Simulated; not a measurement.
**Single-point calculation of CH$_{4}$NS (charge +1)**

System: CH$_{4}$NS, charge +1.
Method: RKS wB97M-V/def2-TZVPP.

The geometry is a minimum found at another level. The geometry comes from this level: PBE0-D4/def2-TZVP.

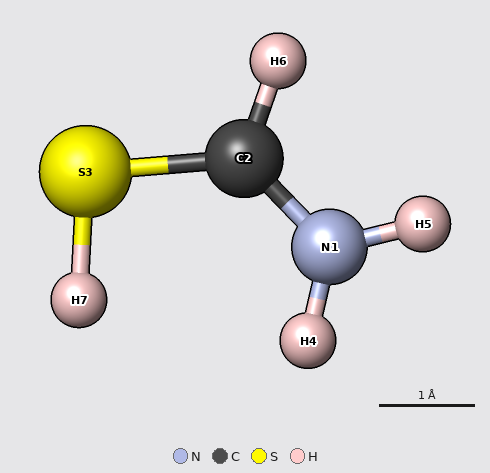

The input geometry (ball-and-stick view, seen on its broad side; atoms are numbered from 1 in the order of the input). Bond lengths as drawn: C–H 1.09 Å, C–N 1.29 Å, C–S 1.68 Å, H–N 1.01 Å and H–S 1.35 Å.

## Input
```yaml
crystal:
  periodic: [false, false, false]
  atoms:
    - {symbol: N, position_ang: [-0.622267, 0.267180, -0.605994]}
    - {symbol: C, position_ang: [0.051721, 0.318506, 0.497980]}
    - {symbol: S, position_ang: [1.272847, -0.693414, 1.046162]}
    - {symbol: H, position_ang: [-0.472771, -0.443889, -1.310646]}
    - {symbol: H, position_ang: [-1.337828, 0.956671, -0.800139]}
    - {symbol: H, position_ang: [-0.193254, 1.127201, 1.184060]}
    - {symbol: H, position_ang: [1.301552, -1.532245, -0.011413]}
basis:
  gaussian: {orbitals: def2-TZVPP}
total_charge: 1
hamiltonian: {xc: {name: wB97M-V}}
```

Command:
```bash
dft run in.yaml --threads 2 --pin off --events-out ev --progress --plain --max-ram 4352MiB
```

## Log
```
Functional definition: wB97M-V
  name "wB97M-V"
  cite "Mardirossian & Head-Gordon, J. Chem. Phys. 144, 214110 (2016) doi:10.1063/1.4952647"
  cite "Becke, J. Chem. Phys. 107, 8554 (1997) doi:10.1063/1.475007"
  cite "Vydrov & Van Voorhis, J. Chem. Phys. 133, 244103 (2010) doi:10.1063/1.3521275"
  # Of w^i u^j: cxij and so on, Table III.
  parameter omega = 0.3/bohr
  parameter cx = 0.15
  parameter cx01 = 1.007
  parameter cx10 = 0.259
  parameter css00 = 0.443
  parameter css04 = -1.437
  parameter css10 = -4.535
  parameter css20 = -3.390
  parameter css43 = 4.278
  parameter cos00 = 1.000
  parameter cos10 = 1.358
  parameter cos20 = 2.924
  parameter cos21 = -8.812
  parameter cos60 = -1.390
  parameter cos61 = 9.142
  parameter b = 6.0
  parameter c = 0.01
  gx(w, u) = 1 - cx + cx01*u + cx10*w
  gss(w, u) = css00 + css04*u^4 + css10*w + css20*w^2 + css43*w^4*u^3
  gos(w, u) = cos00 + cos10*w + (cos20 + cos21*u)*w^2 + (cos60 + cos61*u)*w^6
  exchange = spin_sum(e_x_unif_sr(omega)*gx(b97_w, b97_u_x)) + cx*exact_x_sr(omega) + exact_x_lr(omega)
  correlation = spin_sum(e_c_pw_mod_same_spin*gss(b97_w, b97_u_same))
      + integral(e_c_pw_mod_opposite_spin*gos(b97_w_opposite, b97_u_opposite)) + vv10(b, c)
862 factors; their error is unknown
197 factors; integrals over basis functions are off by at most 1.3e-5 eV
mean field evaluation 1: about -13411.9862 eV, gradient 6.4e1 eV
mean field evaluation 2: about -13411.6854 eV, gradient 6.3e1 eV
mean field evaluation 4: about -13419.8944 eV, gradient 2.8e0 eV
mean field evaluation 8: about -13419.9220 eV, gradient 3.2e-1 eV
mean field evaluation 16: about -13419.9221 eV, gradient 2.8e-5 eV
mean field -13419.92214354 eV, -493.1730424253 hartree, gradient 2.8e-5 eV, S^2 0.000000; 0 other end points of the search recorded, 0 dependent functions left out
reference -13419.92218004 eV, -493.1730437666 hartree; 16, 16 occupied and 144, 144 virtual orbitals, 862 factors
Total energy: -13419.92218004 eV, -493.1730437666 hartree
```

## Key numbers

```json
{"quantity": "outcome", "value": "converged"}
{"quantity": "total energy", "value": "−13419.9222 eV"}
{"quantity": "SCF solution under orbital rotations", "value": "stable"}
{"quantity": "hardware", "value": "2 threads of Arm Neoverse V1, 23 GiB of memory available, shared host"}
{"quantity": "wall time", "value": "6 s (CPU time 11 s)"}
{"quantity": "peak memory", "value": "0.35 GiB"}
```
